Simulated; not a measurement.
## SrCl2 (Fm-3m): heat capacity C_V against temperature, fitted and tested on a withheld row

System: SrCl2 (Fm-3m), 1 Sr and 2 Cl in the cell. Cell as run: a = 4.808, b = 4.808, c = 4.808 Å, angles 60.0, 60.0, 60.0°, 3 atoms. From the study “SrCl2 (Fm-3m): phonons and vibrational spectra”.

Method: DFT LDA, scalar-relativistic, plane waves, norm-conserving pseudopotentials. Settings shared by all rows: cutoff 925.187 eV, 6×6×6 k-mesh, 2×2×2 q-mesh, fixed occupations. The program's warnings: phonon interpolation lacks quadrupole term. Without the field, the optical modes at Γ span 155 to 192 cm⁻¹. With the macroscopic field of the longitudinal modes the top of the zone-centre spectrum lies at 236 cm⁻¹, against 192 cm⁻¹ without it. These are harmonic frequencies at zero temperature: anharmonic shifts, linewidths and thermal expansion are left out.

Harmonic thermodynamic functions per atom, from the density of states. Interpolated from a 2×2×2 q mesh.

The table, with one value held back:

```tsv
temperature (K)	heat capacity C_V (J/mol-atom/K)
0	0.00
50	8.30
100	17.48
200	22.65
300	23.88
400	?
500	24.55
600	24.67
700	24.74
800	24.79
900	24.82
1000	24.84
```

**Question.** Fit the rows given and predict the heat capacity C_V at temperature = 400 K.

**Law.** At high temperature the harmonic heat capacity approaches 3R as C_V = 3R (1 − Θ²/20T² + b/T⁴), a parabola in 1/T², with Θ the second-moment Debye temperature. Only rows above 0.85 × 3R are used. In symbols, C_V = c0 + c1 w + c2 w², w = 10⁴/T², with heat capacity C_V in J/mol-atom/K.

**Fit.** Least squares on 8 rows gives c0 = 24.9407, c1 = -9.8533 and c2 = 2.7622.

```tsv
temperature (K)	w	computed	fit	computed − fit
200	0.25	22.65	22.650	0.000
300	0.11111	23.88	23.880	0.000
500	0.04	24.55	24.551	-0.001
600	0.027778	24.67	24.669	0.001
700	0.020408	24.74	24.741	-0.001
800	0.015625	24.79	24.787	0.003
900	0.012346	24.82	24.819	0.001
1000	0.01	24.84	24.842	-0.002
```

The intercept, 24.94, stands against 3R = 24.94 J/(mol K). From the linear term, Θ = √(−20 × 10⁴ c1 / c0) = 281 K.

**Prediction.** At temperature = 400 K, w = 0.0625, so the law predicts 24.336 J/mol-atom/K. The computed value is 24.33 J/mol-atom/K, within one unit of its last digit of the prediction. The row lies between fitted rows, so this is an interpolation. The miss is of the size of the rounding of the printed values.

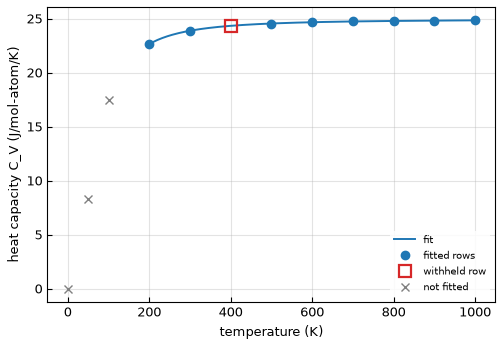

The rows, the fitted law and the withheld row.

The run (DFPT phonons, LDA, SrCl2, 3 atoms, k-mesh 6×6×6, cutoff 925.2 eV, q-mesh 2×2×2) took 34 s on 4 threads of Arm Neoverse V1, shared host.

[Logs are printed without paths, hosts, clocks, repeated set-up lines and the standing remarks that a program may print on its own settings, such as how far it seeks lower states.]

[Hosts, paths, dates, database ids (printed as entryN), source tags and the programs' standing remarks are cut or masked in the printed files.]
